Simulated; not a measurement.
# GaH4+ (singlet): correlated methods under varied settings at distance H3–H5 = 1.035 Å

What do other methods and options give for GaH4+ (singlet) at this geometry, and how long do they take?

The runs use an electronic-structure code, Gaussian basis; the settings change from run to run.

45 further runs of the same task are left out: 24 for a known fault of the program, 16 that didn't finish, 5 set aside as unsound or not needed.

### 1 What is computed

The geometry derives from a PBE0/def2-TZVP stationary point (not a proven minimum). One bond is set to the value named and the two fragments are kept rigid. No spin-orbit coupling is included. The filled d shell of Ga may be among the frozen orbitals whatever the setting's name suggests; the logs give the count.

5 atoms, charge 1, spin multiplicity 1.

Atoms are counted from 1 here; the program's logs count them from 0.

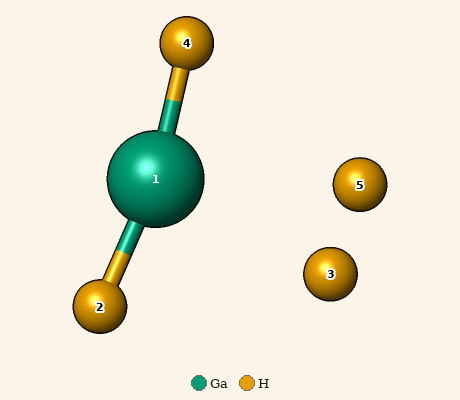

The structure; gallium teal, hydrogen amber; atoms are numbered from 1 in the order of the file.

### 2 CCSD/6-31G*

Input file in.yaml:

```yaml
crystal:
  periodic: [false, false, false]
  atoms:
    - {symbol: Ga, position_ang: [0.000000, 0.003689, -0.055194]}
    - {symbol: H, position_ang: [0.000000, 1.524362, -0.197915]}
    - {symbol: H, position_ang: [0.000000, 0.386211, 2.106890]}
    - {symbol: H, position_ang: [0.000000, -1.516984, -0.197915]}
    - {symbol: H, position_ang: [0.000000, -0.648789, 2.106890]}
basis:
  gaussian: {orbitals: "6-31G*"}
total_charge: 1
magnetization: {spin_polarized: true, initial_magnetization: 0}
hamiltonian: {xc: {name: PBE}}
correlation: {method: ccsd, electrons: outside_noble_gas}
scf: {lower_state_search: full}
```

Started as:

```
$ dft run in.yaml --threads 1 --pin off --events-out ev --progress --plain --max-ram 2393MiB
```

Log:

```text
Functional definition: PBE
  name "PBE"
  cite "Perdew, Burke & Ernzerhof, Phys. Rev. Lett. 77, 3865 (1996) doi:10.1103/PhysRevLett.77.3865"
  parent pbe
  parameter kappa = 0.804
  parameter beta = 0.06672455060314922
  exchange = pbe_x(kappa = kappa, mu = beta*pi^2/3)
  correlation = pbe_c(beta = beta)
439 factors; integrals over basis functions are off by at most 7.5e-4 eV
mean field evaluation 1: about -52416.6311 eV, gradient 1.5e1 eV
mean field evaluation 2: about -52416.6242 eV, gradient 1.5e1 eV
mean field evaluation 4: about -52417.3669 eV, gradient 2.5e0 eV
mean field evaluation 8: about -52417.3855 eV, gradient 5.1e-3 eV
mean field evaluation 16: about -52417.3855 eV, gradient 1.9e-6 eV
mean field -52417.38545077 eV, -1926.3033855360 hartree, gradient 1.9e-6 eV, S^2 0.000000; 0 other end points of the search recorded, 0 dependent functions left out
14 core orbitals not correlated: weight in the atoms' cores, before any rotation towards them, 0.995 or more for the frozen orbitals, at most 0.001 for the correlated occupied ones
reference -52379.15680807 eV, -1924.8985088289 hartree; 3, 3 occupied and 26, 26 virtual orbitals, 439 factors
second order -1.82829822 eV of doubles, -0.27043057 eV of singles
cycle   1  -2.51158761 eV  change   -4.2e-1 eV  update   5.4e-2
cycle   2  -2.70199287 eV  change   -1.9e-1 eV  update   2.0e-2
cycle   3  -2.71011843 eV  change   -8.1e-3 eV  update   4.2e-3
cycle   4  -2.71206758 eV  change   -1.9e-3 eV  update   1.5e-3
cycle   5  -2.71229903 eV  change   -2.3e-4 eV  update   4.5e-4
cycle   6  -2.71222386 eV  change    7.5e-5 eV  update   1.1e-4
cycle   7  -2.71224377 eV  change   -2.0e-5 eV  update   3.5e-5
cycle   8  -2.71224937 eV  change   -5.6e-6 eV  update   1.0e-5
cycle   9  -2.71224583 eV  change    3.5e-6 eV  update   2.2e-6
Total energy: -52381.86905390 eV, -1924.9981820246 hartree
```

It took 1.7 s on 1 thread of Arm Neoverse V1, shared host.

From the report: ⟨S²⟩ of the determinant 0.000 (pure singlet: 0.00); correlation -2.7122 eV; T1 0.030; largest double amplitude 0.07. The orbitals are Kohn-Sham ones, so correlation energy and T1 don't compare with those on Hartree-Fock orbitals.

### 3 CISDT/6-31G

in.yaml, as its differences from that of step 2:

```diff
@@ -9,7 +9,5 @@
 basis:
-  gaussian: {orbitals: "6-31G*"}
+  gaussian: {orbitals: 6-31G}
 total_charge: 1
-magnetization: {spin_polarized: true, initial_magnetization: 0}
-hamiltonian: {xc: {name: PBE}}
-correlation: {method: ccsd, electrons: outside_noble_gas}
-scf: {lower_state_search: full}
+correlation: {active_space: {ras: {orbitals: [3, 0, 20], electrons: 6, max_holes: 3, max_particles: 3}, fixed_orbitals: true}}
+scf: {lower_state_search: off}
```

Same command.

Log:

```text
Functional definition: HF
  name "HF"
  cite "Fock, Z. Phys. 61, 126 (1930) doi:10.1007/BF01340294"
  parent pbe
  exchange = exact_x
  correlation = 0
these checks for a lower state are left out or cut short: stability, starts, cluster_reference, orbital_swaps, neighbouring_geometries, increment
381 factors; integrals over basis functions are off by at most 7.9e-4 eV
mean field evaluation 1: about -52378.2287 eV, gradient 7.6e0 eV
mean field evaluation 2: about -52378.2278 eV, gradient 7.6e0 eV
mean field evaluation 4: about -52378.5494 eV, gradient 8.1e-1 eV
mean field evaluation 8: about -52378.5501 eV, gradient 1.2e-6 eV
mean field -52378.55007552 eV, -1924.8762118188 hartree, gradient 4.5e-6 eV, S^2 0.000000; 0 other end points of the search recorded, 0 dependent functions left out
reference -52378.55007552 eV, -1924.8762118188 hartree; 17, 17 occupied and 20, 20 virtual orbitals, 381 factors
state -52380.56990402 eV, -1924.9504391471 hartree
Total energy: -52380.56990402 eV, -1924.9504391471 hartree
Checks for a lower state left out: stability, starts, cluster_reference, orbital_swaps, neighbouring_geometries, increment
```

Run time: 1.4 s. Hardware: 1 thread of Arm Neoverse V1, shared host.

From the report: 45,509 determinants.

### 4 CISD/cc-pVDZ

in.yaml, as its differences from that of step 3:

```diff
@@ -9,5 +9,5 @@
 basis:
-  gaussian: {orbitals: 6-31G}
+  gaussian: {orbitals: cc-pVDZ}
 total_charge: 1
-correlation: {active_space: {ras: {orbitals: [3, 0, 20], electrons: 6, max_holes: 3, max_particles: 3}, fixed_orbitals: true}}
-scf: {lower_state_search: off}
+correlation: {active_space: {ras: {orbitals: [3, 0, 30], electrons: 6, max_holes: 2, max_particles: 2}, fixed_orbitals: true}}
+accuracy: high
```

The command is unchanged.

Log:

```text
Functional definition: HF
  name "HF"
  cite "Fock, Z. Phys. 61, 126 (1930) doi:10.1007/BF01340294"
  parent pbe
  exchange = exact_x
  correlation = 0
1021 factors; integrals over basis functions are off by at most 4.4e-9 eV
mean field evaluation 1: about -52386.6784 eV, gradient 7.9e0 eV
mean field evaluation 2: about -52386.6899 eV, gradient 7.9e0 eV
mean field evaluation 4: about -52387.0661 eV, gradient 2.0e-1 eV
mean field evaluation 8: about -52387.0659 eV, gradient 2.7e-4 eV
mean field -52387.06586511 eV, -1925.1891613142 hartree, gradient 1.9e-8 eV, S^2 0.000000; 0 other end points of the search recorded, 0 dependent functions left out
reference -52387.06586511 eV, -1925.1891613142 hartree; 17, 17 occupied and 30, 30 virtual orbitals, 1021 factors
state -52389.89209621 eV, -1925.2930233915 hartree
Total energy: -52389.89209621 eV, -1925.2930233915 hartree
```

Wall time 2 s (1 thread of Arm Neoverse V1, shared host).

From the report: 6,619 determinants.

### 5 MRCISD+Q(6,5)/STO-3G

in.yaml, as its differences from that of step 4:

```diff
@@ -9,5 +9,4 @@
 basis:
-  gaussian: {orbitals: cc-pVDZ}
+  gaussian: {orbitals: STO-3G}
 total_charge: 1
-correlation: {active_space: {ras: {orbitals: [3, 0, 30], electrons: 6, max_holes: 2, max_particles: 2}, fixed_orbitals: true}}
-accuracy: high
+correlation: {method: fic_mrcisd_q, electrons: outside_noble_gas, active_space: {window: {electrons: 6, orbitals: 5}}}
```

Same command.

Log, shortened:

```text
Functional definition: HF
  name "HF"
  cite "Fock, Z. Phys. 61, 126 (1930) doi:10.1007/BF01340294"
  parent pbe
[...]
224 factors; integrals over basis functions are off by at most 9.5e-5 eV
[...]
mean field -51779.67980632 eV, -1902.8681353547 hartree, gradient 3.0e-6 eV, S^2 0.000000; 0 other end points of the search recorded, 0 dependent functions left out
reference -51779.67980632 eV, -1902.8681353547 hartree; 17, 17 occupied and 5, 5 virtual orbitals, 224 factors
state -51780.86818062 eV, -1902.9118073048 hartree
contracted CI cycle   1: correlation 0.00000000 eV, 0.0000000000 hartree, residual 4.26e0 eV
contracted CI cycle   2: correlation -0.52885445 eV, -0.0194350427 hartree, residual 7.81e-1 eV
contracted CI cycle   3: correlation -0.54544613 eV, -0.0200447757 hartree, residual 1.58e-1 eV
contracted CI cycle   4: correlation -0.54618931 eV, -0.0200720868 hartree, residual 2.96e-2 eV
[...]
contracted CI cycle   1: correlation 0.00000000 eV, 0.0000000000 hartree, residual 4.26e0 eV
contracted CI cycle   2: correlation -0.52990983 eV, -0.0194738270 hartree, residual 7.83e-1 eV
contracted CI cycle   3: correlation -0.54658070 eV, -0.0200864703 hartree, residual 1.55e-1 eV
contracted CI cycle   4: correlation -0.54730059 eV, -0.0201129256 hartree, residual 2.83e-2 eV
contracted CI cycle   5: correlation -0.54732371 eV, -0.0201137752 hartree, residual 5.70e-3 eV
contracted CI cycle   6: correlation -0.54732467 eV, -0.0201138107 hartree, residual 1.63e-3 eV
contracted CI cycle   7: correlation -0.54732474 eV, -0.0201138132 hartree, residual 3.46e-4 eV
state -51780.86725432 eV, -1902.9117732637 hartree; corrected -51781.42411250 eV, -1902.9322374247 hartree
state -51780.86725432 eV, -1902.9117732637 hartree; corrected -51781.42411250 eV, -1902.9322374247 hartree
WARN: the results are in doubt because another end's mean lies 0.001 eV lower, and its corrected mean 0.000 eV higher
Total energy: -51781.42411250 eV, -1902.9322374247 hartree
In doubt: another end's mean lies 0.001 eV lower, and its corrected mean 0.000 eV higher
```

It took 1.3 s on 1 thread of Arm Neoverse V1, shared host.

From the report: 100 determinants; active occupations 2.00, 1.98, 1.94, 0.06, 0.02. The program marks this result as in doubt; its last lines say why.

### 6 BCCD on UHF/cc-pVDZ

in.yaml, as its differences from that of step 5:

```diff
@@ -9,4 +9,8 @@
 basis:
-  gaussian: {orbitals: STO-3G}
+  gaussian: {orbitals: cc-pVDZ}
 total_charge: 1
-correlation: {method: fic_mrcisd_q, electrons: outside_noble_gas, active_space: {window: {electrons: 6, orbitals: 5}}}
+magnetization: {spin_polarized: true, initial_magnetization: 0}
+correlation: {method: bccd, electrons: outside_noble_gas}
+accuracy: high
+scf: {lower_state_search: full}
+output: {forces: true}
```

The command is unchanged.

Log, shortened:

```text
Functional definition: HF
  name "HF"
  cite "Fock, Z. Phys. 61, 126 (1930) doi:10.1007/BF01340294"
  parent pbe
[...]
1021 factors; integrals over basis functions are off by at most 4.4e-9 eV
[...]
mean field -52387.06586511 eV, -1925.1891613142 hartree, gradient 1.5e-8 eV, S^2 0.000000; 0 other end points of the search recorded, 0 dependent functions left out
14 core orbitals not correlated: weight in the atoms' cores, before any rotation towards them, 0.997 or more for the frozen orbitals, at most 0.001 for the correlated occupied ones
reference -52387.06586511 eV, -1925.1891613142 hartree; 3, 3 occupied and 30, 30 virtual orbitals, 1021 factors
second order -2.20847333 eV of doubles, -0.00000000 eV of singles
cycle   1  -2.71490298 eV  change   -5.1e-1 eV  update   5.6e-2
[...]
cycle  19  -2.94327679 eV  change  -1.1e-10 eV  update  3.7e-10
[...]
Total energy: -52390.00914190 eV, -1925.2973247412 hartree
Atom 0 at     0.000000     0.003689    -0.055194 Å, force     0.000000    -0.110264     0.171536 eV/Å
Atom 1 at     0.000000     1.524362    -0.197915 Å, force    -0.000000     0.233269    -0.054160 eV/Å
Atom 2 at     0.000000     0.386211     2.106890 Å, force     0.000000    -4.009447     0.071661 eV/Å
Atom 3 at     0.000000    -1.516984    -0.197915 Å, force     0.000000    -0.223389    -0.169586 eV/Å
Atom 4 at     0.000000    -0.648789     2.106890 Å, force    -0.000000     4.109831    -0.019451 eV/Å
Dipole moment:    -0.000000    -0.017553     0.263961 e Å
```

Wall time 6.5 s (1 thread of Arm Neoverse V1, shared host).

From the report: ⟨S²⟩ of the determinant 0.000 (pure singlet: 0.00); correlation -2.9433 eV; largest double amplitude 0.05.

### 7 CASSCF(4,5)/cc-pVDZ

in.yaml, as its differences from that of step 6:

```diff
@@ -9,8 +9,6 @@
 basis:
-  gaussian: {orbitals: cc-pVDZ}
+  gaussian: {orbitals: cc-pVDZ, point_charges: [{charge: -0.50, position_ang: [3.961, -0.737, -0.485]}]}
 total_charge: 1
-magnetization: {spin_polarized: true, initial_magnetization: 0}
-correlation: {method: bccd, electrons: outside_noble_gas}
+correlation: {active_space: {window: {electrons: 4, orbitals: 5}, states: [{multiplicity: 1, weights: [1, 1, 1]}, {multiplicity: 3, weights: [1]}], root: 1}}
 accuracy: high
-scf: {lower_state_search: full}
 output: {forces: true}
```

The command is unchanged.

Log, shortened:

```text
Functional definition: HF
  name "HF"
  cite "Fock, Z. Phys. 61, 126 (1930) doi:10.1007/BF01340294"
  parent pbe
[...]
1021 factors; integrals over basis functions are off by at most 4.4e-9 eV
[...]
mean field -52388.84186942 eV, -1925.2544282686 hartree, gradient 2.2e-8 eV, S^2 0.000000; 0 other end points of the search recorded, 0 dependent functions left out
reference -52388.84186942 eV, -1925.2544282686 hartree; 17, 17 occupied and 30, 30 virtual orbitals, 1021 factors
state -52388.98080233 eV, -1925.2595339591 hartree
state -52383.14790722 eV, -1925.0451790174 hartree
state -52381.74189345 eV, -1924.9935089645 hartree
state -52383.24377834 eV, -1925.0487022161 hartree
[...]
Total energy: -52383.14790722 eV, -1925.0451790174 hartree
Atom 0 at     0.000000     0.003689    -0.055194 Å, force     0.125463     0.143122     0.853989 eV/Å
Atom 1 at     0.000000     1.524362    -0.197915 Å, force     0.053274     2.215254    -0.513533 eV/Å
Atom 2 at     0.000000     0.386211     2.106890 Å, force     0.003620    -4.812122     0.150274 eV/Å
Atom 3 at     0.000000    -1.516984    -0.197915 Å, force     0.118755    -2.431361    -0.590541 eV/Å
Atom 4 at     0.000000    -0.648789     2.106890 Å, force     0.025964     4.853012     0.054370 eV/Å
Dipole moment:     0.120508    -0.065450     0.201847 e Å
```

Wall time 4 s (1 thread of Arm Neoverse V1, shared host).

From the report: 100 determinants; active occupations (of the averaged states) 1.93, 1.24, 0.50, 0.25, 0.07.

### 8 The runs in one table

Where basis and cores are those of an earlier FCI/cc-pVDZ run (-52390.0479 eV), and the state is the same kind, the miss against it is given. † marks a result that the program doubts.

```
                                                                    level         correlated  functions  energy (eV)  from FCI (meV)   time
                                            CCSD/6-31G* (on PBE orbitals)  outside noble gas         43  -52381.8691                  1.7 s
                                                              CISDT/6-31G  outside noble gas         37  -52380.5699                  1.4 s
                                                             CISD/cc-pVDZ  outside noble gas         47  -52389.8921           155.8    2 s
                                                   MRCISD+Q(6,5)/STO-3G †  outside noble gas         22  -51781.4241                  1.3 s
                                                      BCCD on UHF/cc-pVDZ  outside noble gas         47  -52390.0091            38.8  6.5 s
CASSCF(4,5)/cc-pVDZ (excited root 1 of an average, beside a point charge)                            47  -52383.1479                    4 s
```

### 9 What came out

| quantity | value |
| --- | --- |
| runs | 6 |
| quickest | MRCISD+Q(6,5)/STO-3G †, 1.3 s |
| slowest | BCCD on UHF/cc-pVDZ, 6.5 s |

What this shows: Total energies in different bases, with other cores or another treatment of relativity can't be set against each other. BCCD on UHF/cc-pVDZ took 5 times as long as MRCISD+Q(6,5)/STO-3G †; the jobs differ in more than the method. Among the correlated runs with a miss given, it spans +39 to +156 meV.
